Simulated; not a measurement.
# Run report: C60H22S20 (charge +1), single-point calculation

C60H22S20, charge +1, multiplicity 2, computed with UKS SPW92 (LDA)/def2-SVP.

The geometry comes from this level: PBE-D4/def2-SVP.

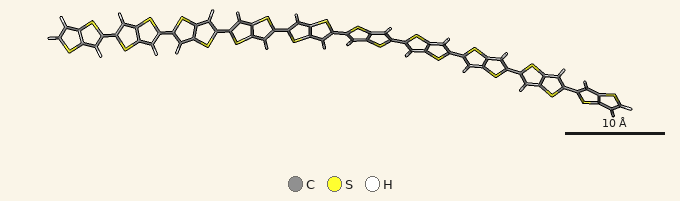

Fig. 1: The input geometry (stick view, seen at a tilt). Bond lengths as drawn: C–C 1.38 to 1.44 Å, C–H 1.10 Å and C–S 1.74 to 1.77 Å.

**The input**
```yaml
crystal:
  periodic: [false, false, false]
  atoms:
    - {symbol: C, position_ang: [-28.945949, -1.737984, -3.916406]}
    - {symbol: C, position_ang: [-28.395364, -1.797244, -2.649690]}
    - {symbol: C, position_ang: [-26.986829, -1.592743, -2.699321]}
    - {symbol: S, position_ang: [-25.705368, -1.531574, -1.522906]}
    - {symbol: C, position_ang: [-24.499330, -1.243866, -2.785719]}
    - {symbol: C, position_ang: [-23.110659, -1.096069, -2.424141]}
    - {symbol: C, position_ang: [-22.495564, -1.377612, -1.203206]}
    - {symbol: C, position_ang: [-21.107853, -1.099327, -1.239661]}
    - {symbol: S, position_ang: [-19.796651, -1.223436, -0.101148]}
    - {symbol: C, position_ang: [-18.637948, -0.642482, -1.305657]}
    - {symbol: C, position_ang: [-17.243873, -0.498678, -0.967548]}
    - {symbol: C, position_ang: [-16.278695, 0.262852, -1.630707]}
    - {symbol: C, position_ang: [-15.008736, 0.142254, -1.019640]}
    - {symbol: S, position_ang: [-13.427572, 0.801416, -1.330060]}
    - {symbol: C, position_ang: [-12.754753, -0.034094, 0.078379]}
    - {symbol: C, position_ang: [-11.354918, 0.096053, 0.395302]}
    - {symbol: C, position_ang: [-10.571932, -0.747241, 1.188393]}
    - {symbol: C, position_ang: [-9.231162, -0.302282, 1.256870]}
    - {symbol: S, position_ang: [-7.777276, -0.886889, 2.018494]}
    - {symbol: C, position_ang: [-6.827925, 0.435001, 1.320002]}
    - {symbol: C, position_ang: [-5.410136, 0.500183, 1.558548]}
    - {symbol: C, position_ang: [-4.575234, -0.474249, 2.111608]}
    - {symbol: C, position_ang: [-3.224508, -0.055963, 2.132215]}
    - {symbol: S, position_ang: [-1.719935, -0.778166, 2.628612]}
    - {symbol: C, position_ang: [-0.809712, 0.640480, 2.087444]}
    - {symbol: C, position_ang: [0.628138, 0.659495, 2.176446]}
    - {symbol: C, position_ang: [1.481580, 1.762670, 2.082434]}
    - {symbol: C, position_ang: [2.840780, 1.377253, 2.143369]}
    - {symbol: S, position_ang: [4.364761, 2.217633, 2.056546]}
    - {symbol: C, position_ang: [5.261520, 0.697060, 2.204185]}
    - {symbol: C, position_ang: [6.698689, 0.703097, 2.137511]}
    - {symbol: C, position_ang: [7.554115, 1.772076, 1.854069]}
    - {symbol: C, position_ang: [8.907730, 1.364975, 1.820436]}
    - {symbol: S, position_ang: [10.424255, 2.156991, 1.494044]}
    - {symbol: C, position_ang: [11.309984, 0.635283, 1.684676]}
    - {symbol: C, position_ang: [12.733315, 0.605718, 1.477326]}
    - {symbol: C, position_ang: [13.565093, 1.623122, 1.000278]}
    - {symbol: C, position_ang: [14.908302, 1.194886, 0.894011]}
    - {symbol: S, position_ang: [16.395543, 1.927770, 0.360998]}
    - {symbol: C, position_ang: [17.290190, 0.427540, 0.651925]}
    - {symbol: C, position_ang: [18.697572, 0.367629, 0.357553]}
    - {symbol: C, position_ang: [19.495918, 1.325677, -0.273029]}
    - {symbol: C, position_ang: [20.835087, 0.889190, -0.401971]}
    - {symbol: S, position_ang: [22.288223, 1.559215, -1.088152]}
    - {symbol: C, position_ang: [23.216281, 0.121415, -0.639215]}
    - {symbol: C, position_ang: [24.621251, 0.032305, -0.959044]}
    - {symbol: C, position_ang: [25.419534, -1.111733, -0.990908]}
    - {symbol: C, position_ang: [26.758292, -0.804274, -1.343486]}
    - {symbol: S, position_ang: [28.220072, -1.726412, -1.569531]}
    - {symbol: C, position_ang: [29.107584, -0.282294, -1.990747]}
    - {symbol: C, position_ang: [28.336467, 0.864972, -1.963128]}
    - {symbol: C, position_ang: [26.994544, 0.563853, -1.593149]}
    - {symbol: S, position_ang: [25.539879, 1.490548, -1.360996]}
    - {symbol: C, position_ang: [22.421915, -0.833038, 0.000515]}
    - {symbol: C, position_ang: [21.081686, -0.397793, 0.124884]}
    - {symbol: S, position_ang: [19.625847, -1.074395, 0.800446]}
    - {symbol: C, position_ang: [16.462933, -0.581721, 1.153017]}
    - {symbol: C, position_ang: [15.124997, -0.144507, 1.286104]}
    - {symbol: S, position_ang: [13.636187, -0.881409, 1.808104]}
    - {symbol: C, position_ang: [10.457527, -0.424956, 2.006739]}
    - {symbol: C, position_ang: [9.108593, -0.008869, 2.079472]}
    - {symbol: S, position_ang: [7.591160, -0.806617, 2.383343]}
    - {symbol: C, position_ang: [4.405441, -0.399455, 2.337855]}
    - {symbol: C, position_ang: [3.046632, -0.011452, 2.299455]}
    - {symbol: S, position_ang: [1.525899, -0.856215, 2.350932]}
    - {symbol: C, position_ang: [-1.649383, 1.632840, 1.573631]}
    - {symbol: C, position_ang: [-3.005955, 1.235502, 1.603482]}
    - {symbol: S, position_ang: [-4.508723, 1.950460, 1.088180]}
    - {symbol: C, position_ang: [-7.618599, 1.293318, 0.551561]}
    - {symbol: C, position_ang: [-8.968519, 0.873374, 0.519292]}
    - {symbol: S, position_ang: [-10.418595, 1.452374, -0.250327]}
    - {symbol: C, position_ang: [-13.719795, -0.794412, 0.743742]}
    - {symbol: C, position_ang: [-14.984420, -0.696062, 0.117118]}
    - {symbol: S, position_ang: [-16.563806, -1.366275, 0.417484]}
    - {symbol: C, position_ang: [-19.254236, -0.355984, -2.526325]}
    - {symbol: C, position_ang: [-20.645364, -0.609320, -2.480269]}
    - {symbol: S, position_ang: [-21.958985, -0.475705, -3.616251]}
    - {symbol: C, position_ang: [-25.077631, -1.186313, -4.053344]}
    - {symbol: C, position_ang: [-26.481678, -1.381958, -3.998347]}
    - {symbol: S, position_ang: [-27.769132, -1.437825, -5.170602]}
    - {symbol: H, position_ang: [-30.000859, -1.855271, -4.193506]}
    - {symbol: H, position_ang: [-28.981273, -1.977495, -1.739351]}
    - {symbol: H, position_ang: [-23.039176, -1.782411, -0.339378]}
    - {symbol: H, position_ang: [-16.507436, 0.892053, -2.499719]}
    - {symbol: H, position_ang: [-10.963247, -1.658641, 1.656892]}
    - {symbol: H, position_ang: [-4.941422, -1.452316, 2.449707]}
    - {symbol: H, position_ang: [1.117761, 2.792906, 1.985023]}
    - {symbol: H, position_ang: [7.192764, 2.790203, 1.658059]}
    - {symbol: H, position_ang: [13.193244, 2.619252, 0.726296]}
    - {symbol: H, position_ang: [19.104892, 2.287439, -0.630601]}
    - {symbol: H, position_ang: [25.030549, -2.118627, -0.792171]}
    - {symbol: H, position_ang: [30.172816, -0.366166, -2.238868]}
    - {symbol: H, position_ang: [28.723659, 1.864598, -2.199582]}
    - {symbol: H, position_ang: [22.817248, -1.785866, 0.374257]}
    - {symbol: H, position_ang: [16.826828, -1.590569, 1.388308]}
    - {symbol: H, position_ang: [10.812437, -1.453536, 2.153909]}
    - {symbol: H, position_ang: [4.766847, -1.431821, 2.430614]}
    - {symbol: H, position_ang: [-1.274265, 2.576804, 1.159684]}
    - {symbol: H, position_ang: [-7.212347, 2.164399, 0.021173]}
    - {symbol: H, position_ang: [-13.504683, -1.367713, 1.653990]}
    - {symbol: H, position_ang: [-18.700887, -0.007653, -3.407317]}
    - {symbol: H, position_ang: [-24.494245, -1.027135, -4.969828]}
basis:
  gaussian: {orbitals: def2-SVP, fitting: {mean_field: def2-universal-jkfit}, initial_orbitals: start.molden}
total_charge: 1
magnetization: {spin_polarized: true, initial_magnetization: 1}
hamiltonian: {xc: lda}
scf: {omitted_lower_state_checks: [starts]}
output: {orbitals: {seedname: orbitals}}
```

Run on 11 CPU threads, shared host.

Launch command:
```bash
dft run in.yaml --threads 11 --pin off --events-out ev --progress --plain --max-ram 174080MiB --backend cuda --devices 0, --max-vram 75GiB
```

**Log**
```
Functional definition: SPW92
  name "SPW92"
  cite "Dirac, Proc. Camb. Phil. Soc. 26, 376 (1930) doi:10.1017/S0305004100016108"
  cite "Slater, Phys. Rev. 81, 385 (1951) doi:10.1103/PhysRev.81.385"
  cite "Perdew & Wang, Phys. Rev. B 45, 13244 (1992) doi:10.1103/PhysRevB.45.13244"
  exchange = slater_x
  correlation = pw_c
these checks for a lower state are left out or cut short: starts
7456 factors; integrals over basis functions are off by at most 2.3e-1 eV
mean field evaluation 1: about -277858.0726 eV, gradient 4.5e1 eV
mean field evaluation 2: about -277861.0804 eV, gradient 2.8e0 eV
mean field evaluation 4: about -277861.1919 eV, gradient 2.2e-1 eV
mean field evaluation 8: about -277861.1931 eV, gradient 2.2e-5 eV
mean field -277861.19313839 eV, -10211.2105067547 hartree, gradient 2.2e-5 eV, S^2 0.750313; 0 other end points of the search recorded, 0 dependent functions left out
reference -277861.19329605 eV, -10211.2105125485 hartree; 351, 350 occupied and 959, 960 virtual orbitals, 7456 factors
Total energy: -277861.19329605 eV, -10211.2105125485 hartree
Checks for a lower state left out: starts
```

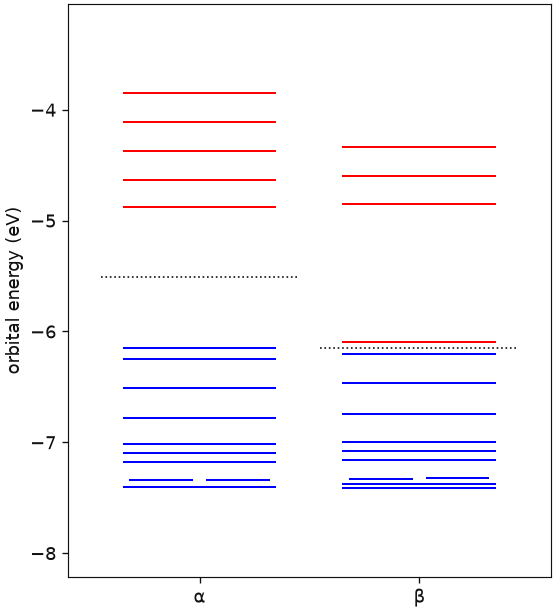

Fig. 2: Orbital energies near the frontier for α and β spins; the dotted line parts filled from empty levels, and levels within 0.02 eV of each other stand side by side. α: highest filled −6.15 eV, lowest empty −4.88 eV, 1.27 eV apart; β: highest filled −6.21 eV, lowest empty −6.10 eV, 0.11 eV apart.

**Key numbers**

| quantity | value |
| --- | --- |
| outcome | converged |
| total energy | −277861.1933 eV |
| ⟨S²⟩ | 0.750 |
| SCF solution under orbital rotations | stable |
| HOMO (either spin) | −6.15 eV |
| LUMO (either spin) | −6.10 eV |
| wall time | 13 s (CPU time 36 s) |
| peak memory | 2 GiB |

Hardware: one NVIDIA H100 GPU, with 11 threads of AMD EPYC 7R13. The machine was shared, and the program was a development build.
